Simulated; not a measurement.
**2 structures of NbRh: ranking of polymorphs by energy, by script**

The task is a ranking of polymorphs by energy, for 2 structures of NbRh.

Computed with the Python package of the program. Level of theory: DFT PBEsol, plane waves, PAW.

## (1) The structure

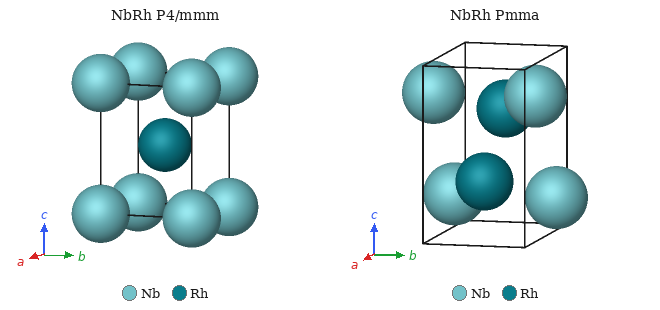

The starting structures, one conventional cell each, each at its own scale.

nbrh_p4_mmm.vasp, read by the script:

```text
NbRh
1.0
   2.84200000    0.00000000    0.00000000
   0.00000000    2.84200000    0.00000000
   0.00000000    0.00000000    3.80900000
Nb Rh
1 1
Direct
   0.00000000    0.00000000    0.00000000
   0.50000000    0.50000000    0.50000000
```

nbrh_pmma.extxyz, read by the script:

```xyz
4
Lattice="4.51 0.0 0.0 0.0 2.813 0.0 0.0 0.0 4.808" Properties=species:S:1:pos:R:3 pbc="T T T"
Nb    1.12750000    0.00000000    0.87505600
Nb    3.38250000    0.00000000    3.93294400
Rh    1.12750000    1.40650000    3.23097600
Rh    3.38250000    1.40650000    1.57702400
```

## (2) Script

Input file run_polymorphs.py:

```python
"""Polymorphs of NbRh, at the given cells."""

import csv
import warnings

import dft as az
from ase.io import read
import numpy as np


def solve(name, crystal):
    calc = (
        crystal.calculation()
        .functional("PBEsol")
        .basis(550)  # plane waves up to this kinetic energy
        .kpoints(spacing=0.33)  # the mesh must be finer for metals
        .occupations("cold", width=0.1)
        .stress()  # GPa
        .band_table()
    )
    return calc.run(threads=1, backend="cpu")


def volume_per_atom(outcome):
    return abs(np.linalg.det(outcome.lattice.cell_ang)) / len(outcome.lattice.sites)


def pressure_gpa(outcome):
    return float(np.trace(outcome.report["stress_gpa"]) / 3)

warnings.simplefilter("ignore")

phases = {}
atoms = read("nbrh_p4_mmm.vasp", format="vasp")
p4_mmm = az.Crystal.from_ase(atoms)
phases["P4/mmm"] = p4_mmm
pmma = az.Crystal.from_extxyz("nbrh_pmma.extxyz")
phases["Pmma"] = pmma

done = {}
for name, crystal in phases.items():
    try:
        done[name] = solve(name, crystal)
    except az.NonConvergedError as error:
        print(name, "did not converge:", str(error)[:120])

energy = {name: o.report["energy_sigma0_ev"] / len(o.lattice.sites) for name, o in done.items()}
lowest = min(energy.values())
rows = [(name, len(o.lattice.sites), 1000 * (energy[name] - lowest), volume_per_atom(o), pressure_gpa(o)) for name, o in done.items()]
rows.sort(key=lambda row: row[2])
with open("polymorphs.csv", "w", newline="") as handle:
    writer = csv.writer(handle)
    writer.writerow(["phase", "atoms", "dE (meV/atom)", "V (A^3/atom)", "P (GPa)"])
    writer.writerows([round(v, 4) if isinstance(v, float) else v for v in row] for row in rows)
print(open("polymorphs.csv").read())
print("lowest in energy:", rows[0][0])
```

## (3) The input behind the calls

The package turns the script's settings into the engine's input (first run):

```yaml
crystal:
  lattice:
    - [2.842, 0.0, 0.0]
    - [0.0, 2.842, 0.0]
    - [0.0, 0.0, 3.809]
  atoms:
    - { symbol: Nb, position: [0.0, 0.0, 0.0] }
    - { symbol: Rh, position: [0.5, 0.5, 0.5] }
basis:
  ecutwfc: 550.0
kpoints:
  mp_grid:
    kspacing: 0.33
hamiltonian:
  xc: pbesol
scf:
  occupations:
    method: cold
    width: 0.1
output:
  stress: true
  eigenvalues: true
```

## (4) Launch

On the command line:

```console
$ python run_polymorphs.py
```

The log of the run:

```text
phase,atoms,dE (meV/atom),V (A^3/atom),P (GPa)
P4/mmm,2,0.0,15.3826,-0.6616
Pmma,4,33.4077,15.2493,1.732

lowest in energy: P4/mmm
```

Run time: 5 s. Hardware: 1 thread of Intel Xeon Platinum 8488C (Sapphire Rapids), shared host; peak memory 0.54 GiB.

## (5) Inputs of later runs

The engine's inputs for the other runs:

Run 2, against run 1:

```diff
@@ -3,3 +3,3 @@
-    - [2.842, 0.0, 0.0]
-    - [0.0, 2.842, 0.0]
-    - [0.0, 0.0, 3.809]
+    - [4.51, 0.0, 0.0]
+    - [0.0, 2.813, 0.0]
+    - [0.0, 0.0, 4.808]
@@ -7,2 +7,4 @@
-    - { symbol: Nb, position: [0.0, 0.0, 0.0] }
-    - { symbol: Rh, position: [0.5, 0.5, 0.5] }
+    - { symbol: Nb, position: [0.25, 0.0, 0.182] }
+    - { symbol: Nb, position: [0.75, 0.0, 0.8180000000000001] }
+    - { symbol: Rh, position: [0.25, 0.5, 0.672] }
+    - { symbol: Rh, position: [0.75, 0.5, 0.328] }
```

## (6) Run by run

One row for each of the 2 runs:

| run | system | space group | energy from run 1 (meV/atom) | pressure (GPa) | SCF cycles | CPU time (s) |
| --- | --- | --- | --- | --- | --- | --- |
| 1 | NbRh (2 atoms) | P4/mmm | 0.00 | -0.66 | 6 | 0.9 |
| 2 | NbRh (4 atoms) | Pmma | 33.41 | 1.73 | 6 | 3 |

Energies are extrapolated to zero smearing width, as in the script. 

## (7) Results

| quantity | value |
| --- | --- |
| runs compared | 2 |
| lowest | run 1 (NbRh (2 atoms)) |
| next above it by | 33.4 meV/atom |

In words: By space group at the end of each run: P4/mmm (+0 meV an atom, 15.4 Å³) and Pmma (+33 meV an atom, 15.2 Å³). Caveats:
- The run is spin-unpolarised.
- For the metals among these phases the mesh is modest: their energies are good to some meV an atom at best.
- The cells come from databases of deposited and of computed structures, and not all need be stable phases.
- The ranking holds among these structures alone, at zero temperature; the ground state may be another structure. Differences under a few tens of meV an atom lie within the error of mesh and functional.
